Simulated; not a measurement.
Ti: single-point calculation

- system: Ti (slab, 5 atoms in the cell)
- method: DFT PBE, scalar-relativistic, plane waves, PAW, no spin polarisation

The structure derives from an entry of the Crystallography Open Database. Figures and captions count atoms from 1; the log counts them from 0 in places.

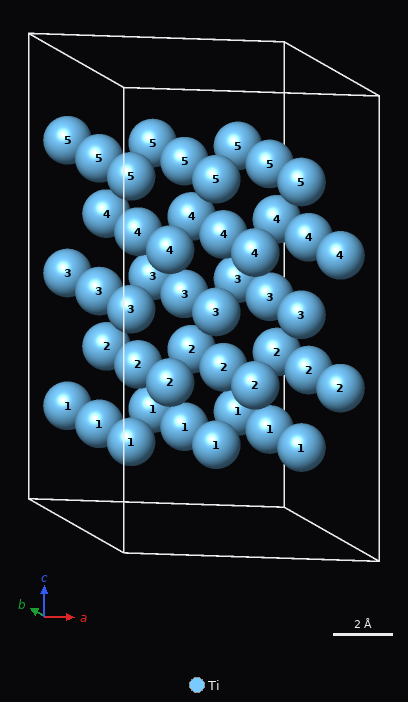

Fig. 1: The structure as given in the input (spheres-only view of the 3 × 3 repeat of the cell, with the vacuum cut short, seen slightly off an axis; atoms are numbered from 1 in the order of the input).

## Input
```yaml
crystal:
  lattice:
    - [2.9385821062, 0.0, 0.0]
    - [-1.4692910531, 2.5448867551, 0.0]
    - [0.0, 0.0, 24.3008543618]
  atoms:
    - { symbol: Ti, position: [0.3333333333, 0.6666666667, 0.3086311242] }
    - { symbol: Ti, position: [0.6666666667, 0.3333333333, 0.4043155621] }
    - { symbol: Ti, position: [0.3333333333, 0.6666666667, 0.5] }
    - { symbol: Ti, position: [0.6666666667, 0.3333333333, 0.5956844379] }
    - { symbol: Ti, position: [0.3333333333, 0.6666666667, 0.6913688758] }
basis:
  ecutwfc: 420
kpoints:
  mp_grid: { grid: [12, 12, 1] }
hamiltonian:
  xc: pbe
scf:
  occupations: { method: gaussian, width: 0.1 }
output:
  forces: true
  stress: true
  eigenvalues: true
efield:
  axis: 3
  dipole_correction: true
```

Launched with:
```bash
dft run input.yaml --threads 1 --pin off --max-ram 2560MiB --backend cpu --events-out ev --progress --plain --runs-dir out
```

## Log
```
Engine: dft, x86_64-unknown-linux-gnu
Pseudopotentials: kind: paw
Pseudopotential: Ti, paw, valence charge 12, recommended cutoff 420 eV (normal), Ti.paw
Functional definition: PBE
  parameter kappa = 0.804
  parameter beta = 0.06672455060314922
  exchange = pbe_x(kappa = kappa, mu = beta*pi^2/3)
  correlation = pbe_c(beta = beta)
Crystal: 5 atoms, lattice volume = 181.731 Å³
Basis set: ecut = 420 eV, 3489 PW (Γ), exchange–correlation on 40×40×360 points (8 copies of the dense FFT grid, shifted against one another)
Bands: 36, of which v1, the nominal top of the filled ones, is band 30 counted from 1 (29 counted from 0)
Symmetry: 6 space group operations
k-points: 19 of 144 (time reversal used)
Non-local potential: Ti, projectors of the file, l = 0: 3, l = 1: 2, l = 2: 3, l = 3: 1
PAW form: soft (Blöchl's): semilocal exchange-correlation on the pseudo side does not see the compensation charge
PAW one-centre angular grid: Ti, 590 points (default); XC on 64 Gauss nodes
Initial density: superposition of atomic densities (neutral atoms: chi_scale 0, normalization atom), corrected by the library's trained network
Initial wavefunctions: pseudopotential atomic-orbital guess
Functional: x = pbe(κ = 0.804, μ = 0.2195149727645171), c = pbe(β = 0.06672455060314922)
SCF iter   1: F=—  HF=-12496.432165 eV  |F-HF|=—  |Δ(HF+E_count)|=         —  Δρ=1.01e-2  dr2=1.76e0  ethr=1.77e-3  p=0.000 e·Å  D=8.28e-14 V/Å  ΔV_dip=-0.00 eV  dr2_dipole=4.71e-6  V_vac-E_F(+/−)=4.15/4.15 eV  ⟨swp⟩=8.7  Hψ=3222  notcnv=0
efield: sawtooth ramp at fractional position 0.9500 (placed from the atoms, in the widest stretch of the axis that holds none; the zero of the levels goes with the place), width 0.1000; the density the first Hamiltonian is built on has a dipole p = 0.000 e·Å; the dipole correction subtracts the counter field D = 8.28e-14 V/Å, which shifts the + side's vacuum level by -0.00 eV against the − side's; the planar-averaged density in the ramp window peaks in size at 1.8e-4 e/Å³
preconditioner: auto → LDOS  [metal: Δε(μ)=0.004 eV  Ē_g=2.130 eV  σ=0.100 eV  W_gap=0.02  n_scr=16 (ndim 8)  ℏωp=12.3 eV  f_vac=0.454  D(μ)=10.83/eV (n_scr^D=126)  β→1.0]
SCF iter   2: F=—  HF=-12496.403260 eV  |F-HF|=—  |Δ(HF+E_count)|=   2.89e-2  Δρ=3.07e-3  dr2=1.64e-2  ethr=1.77e-3  p=-0.000 e·Å  D=-1.11e-5 V/Å  ΔV_dip=0.00 eV  dr2_dipole=2.74e-6  V_vac-E_F(+/−)=4.40/4.40 eV  ⟨swp⟩=1.3  Hψ=849  notcnv=0  defer=3
SCF iter   3: F=—  HF=-12496.402558 eV  |F-HF|=—  |Δ(HF+E_count)|=   7.02e-4  Δρ=1.55e-3  dr2=2.17e-2  ethr=2.73e-5  p=-0.000 e·Å  D=-4.47e-7 V/Å  ΔV_dip=0.00 eV  dr2_dipole=2.40e-7  V_vac-E_F(+/−)=4.43/4.43 eV  ⟨swp⟩=2.5  Hψ=1279  notcnv=0  defer=3
SCF iter   4: F=—  HF=-12496.401885 eV  |F-HF|=—  |Δ(HF+E_count)|=   6.73e-4  Δρ=3.49e-4  dr2=2.63e-4  ethr=2.73e-5  p=0.000 e·Å  D=2.73e-7 V/Å  ΔV_dip=-0.00 eV  dr2_dipole=1.12e-8  V_vac-E_F(+/−)=4.47/4.47 eV  ⟨swp⟩=1.9  Hψ=750  notcnv=0  defer=3
SCF iter   5: F=—  HF=-12496.401939 eV  |F-HF|=—  |Δ(HF+E_count)|=   5.39e-5  Δρ=2.19e-4  dr2=1.42e-4  ethr=4.38e-7  p=-0.000 e·Å  D=-6.45e-7 V/Å  ΔV_dip=0.00 eV  dr2_dipole=8.19e-11  V_vac-E_F(+/−)=4.48/4.48 eV  ⟨swp⟩=3.2  Hψ=1401  notcnv=0  defer=3
SCF iter   6: F=—  HF=-12496.401951 eV  |F-HF|=—  |Δ(HF+E_count)|=   1.21e-5  Δρ=6.93e-5  dr2=1.24e-5  ethr=2.37e-7  p=0.000 e·Å  D=2.28e-7 V/Å  ΔV_dip=-0.00 eV  dr2_dipole=8.90e-11  V_vac-E_F(+/−)=4.49/4.49 eV  ⟨swp⟩=2.7  Hψ=1144  notcnv=0  defer=3
SCF iter   7: F=—  HF=-12496.401962 eV  |F-HF|=—  |Δ(HF+E_count)|=   1.08e-5  Δρ=2.48e-5  dr2=1.49e-6  ethr=2.06e-8  p=0.000 e·Å  D=1.16e-7 V/Å  ΔV_dip=-0.00 eV  dr2_dipole=3.68e-10  V_vac-E_F(+/−)=4.50/4.50 eV  ⟨swp⟩=2.1  Hψ=919  notcnv=0  defer=3
SCF iter   8: F=-12496.401963 eV  HF=-12496.401963 eV  |F-HF|=6.73e-8  |Δ(HF+E_count)|=   6.98e-7  Δρ=6.22e-6  dr2=7.21e-8  ethr=1.67e-10  p=0.000 e·Å  D=7.66e-8 V/Å  ΔV_dip=-0.00 eV  dr2_dipole=7.99e-12  V_vac-E_F(+/−)=4.50/4.50 eV  ⟨swp⟩=8.5  Hψ=3418  notcnv=0
SCF 1 converged in 8 iterations: F = -12496.401963 eV  dr2 = 7.21e-8
  greatest PAW one-centre occupation: 0.999 electrons in one spin orbital (limit 2), on the Ti atom at site 2 (counted from 0), in its partial waves of l = 0
SCF converged after 8 iterations
Free energy (F): -12496.401963 eV
Harris-Foulkes:  -12496.401963 eV  (|F-HF|=6.73e-8)
Internal energy: -12496.347540 eV  (E = F + TS)
E sigma→0 (E₀):  -12496.374752 eV
Entropy (-TS):   -0.054423 eV (-10.885 meV/atom)
Fermi energy:    4.195863 eV
Dipole field:    D = -0.000004 V/Å  (p = -0.000004 e·Å, saw-weighted, corrected)
Work function:   Φ+ = 4.5002 eV   Φ− = 4.5001 eV
Levels:          The Fermi level and band energies are counted from a zero that moves with the ramp; work functions are not
--- Per-component energies (eV) ---
  E_band       = -1337.184909
  E_kinetic    = 1357.806922
  E_local      = -53277.019078  (includes V_loc(G=0)·N_el)
  E_nonlocal   = 42.303453
  E_hartree    = 26000.216774
  E_xc         = -484.373450
  E_vxc        = -605.661227  (∫ρ·V_xc dr)
  E_paw        = -5238.290516  (= ΣΔE_a)
  E_vpaw       = -855.043892  (= ΣTr[D̂ρ^β])
  E_aug_tail   = 0.000581  (compensation charges beyond the density's cutoff)
  E_efield     = 0.000000  (sawtooth field / dipole correction)
  E_vefield    = 0.000000  (∫n·V_field dr)
  E_ewald      = 19103.007774
  E_smearing   = -0.054423  (= −TS)
  E_closure    = -0.000000  (closes the sum)
  Σ components = -12496.401963   (vs F -12496.401963, Δ=0.00e0)
--- Forces (eV/Å), atoms counted from 1 ---
  atom   1  Ti    -0.00000000     0.00000000     0.55979216
  atom   2  Ti     0.00000000    -0.00000000    -0.66217130
  atom   3  Ti    -0.00000000     0.00000000    -0.00000101
  atom   4  Ti     0.00000000    -0.00000000     0.66217375
  atom   5  Ti    -0.00000000     0.00000000    -0.55979292
  max |Σ_I F_I| component: 6.78e-7 eV/Å
--- Stress (GPa, compression-positive) ---
       -1.408569      -0.000000      -0.000000
       -0.000000      -1.408569      -0.000000
       -0.000000      -0.000000      -1.874867
  P = ⅓ Tr σ = -1.5640 GPa (-15.640 kbar)
--- Band table (eV; the first three rows and the last of 19) ---
  k-point 0: bands = ["-52.7239", "-52.7236", "-52.5616", "-52.5216", "-52.4637", "-29.2011", "-29.1504", "-28.9652", "-28.7329", "-28.6903", "-28.6903", "-28.6901", "-28.6901", "-28.5417", "-28.5383", "-28.5383", "-28.5140", "-28.5140", "-28.4622", "-28.4622", "-1.7056", "-0.9946", "-0.0365", "0.8907", "1.4318", "4.0573", "4.1408", "4.4611", "4.6097", "4.8398", "4.8721", "4.8721", "4.8985", "4.8985", "4.9764", "4.9764"]
  k-point 1: bands = ["-52.7188", "-52.7185", "-52.5557", "-52.5172", "-52.4605", "-29.1892", "-29.1433", "-28.9646", "-28.7557", "-28.7217", "-28.7042", "-28.6979", "-28.6978", "-28.5670", "-28.5638", "-28.5473", "-28.5220", "-28.5207", "-28.4892", "-28.4672", "-1.5147", "-0.8110", "0.1400", "1.0643", "1.5946", "3.9822", "4.1528", "4.2468", "4.5117", "4.6344", "4.6853", "4.7600", "4.8464", "4.9826", "5.0019", "5.1034"]
  k-point 2: bands = ["-52.7048", "-52.7046", "-52.5392", "-52.5051", "-52.4519", "-29.1567", "-29.1246", "-28.9673", "-28.8331", "-28.8042", "-28.7367", "-28.7189", "-28.7186", "-28.6421", "-28.6305", "-28.5712", "-28.5539", "-28.5392", "-28.5358", "-28.4814", "-0.9687", "-0.2932", "0.6263", "1.5335", "2.0251", "3.6838", "3.8252", "4.0679", "4.1082", "4.2992", "4.4226", "4.6731", "4.6754", "5.0274", "5.1394", "5.2431"]
  k-point 18: bands = ["-52.6377", "-52.6377", "-52.4468", "-52.4468", "-52.4236", "-29.0555", "-29.0553", "-29.0426", "-29.0352", "-29.0243", "-29.0214", "-28.8986", "-28.8890", "-28.8870", "-28.8193", "-28.7837", "-28.7330", "-28.7109", "-28.6251", "-28.6072", "2.6325", "2.8452", "2.8890", "2.9242", "2.9458", "2.9626", "3.0340", "3.4437", "3.5415", "4.0030", "4.1874", "4.2603", "4.2906", "4.2982", "4.4556", "4.5068"]
```

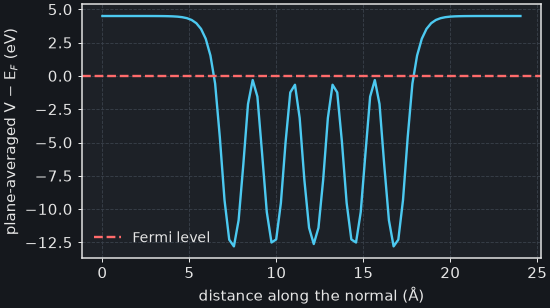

Fig. 2: Plane average of the electrostatic potential energy of an electron across the cell, from the Fermi level. The vacuum level lies 4.50 eV above the Fermi level.

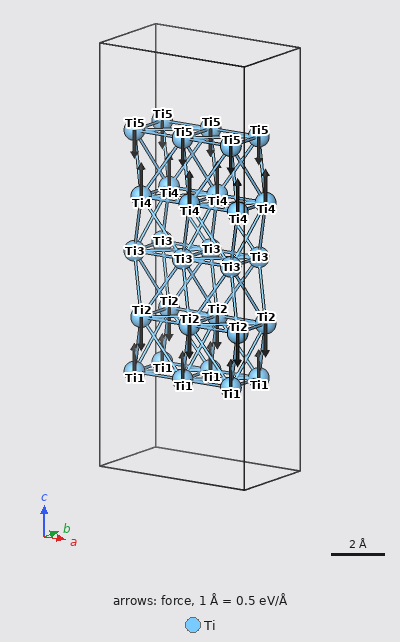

Fig. 3: Forces on the atoms as black arrows (ball-and-stick view of the 3 × 2 repeat of the cell, with the vacuum cut short, seen slightly off an axis; atoms are numbered from 1 in the order of the input). The largest act on Ti2, Ti4 (0.66 eV/Å); Ti1, Ti5 (0.56 eV/Å). The geometry is not a stationary point of this energy.

## Summary

```csv
quantity,value
outcome,converged
electrons treated,60
free energy,−12496.4020 eV
"work function, top face",4.50 eV
"work function, bottom face",4.50 eV
Fermi energy,4.196 eV
gap on the k-point mesh,none (metallic)
work function (upper face),4.50 eV
largest force (length of the vector),0.662 eV/Å
hardware,"1 thread of AMD EPYC (Zen 5), 450 GiB of memory available, shared host"
wall time,4.6 s
peak memory,0.52 GiB
```
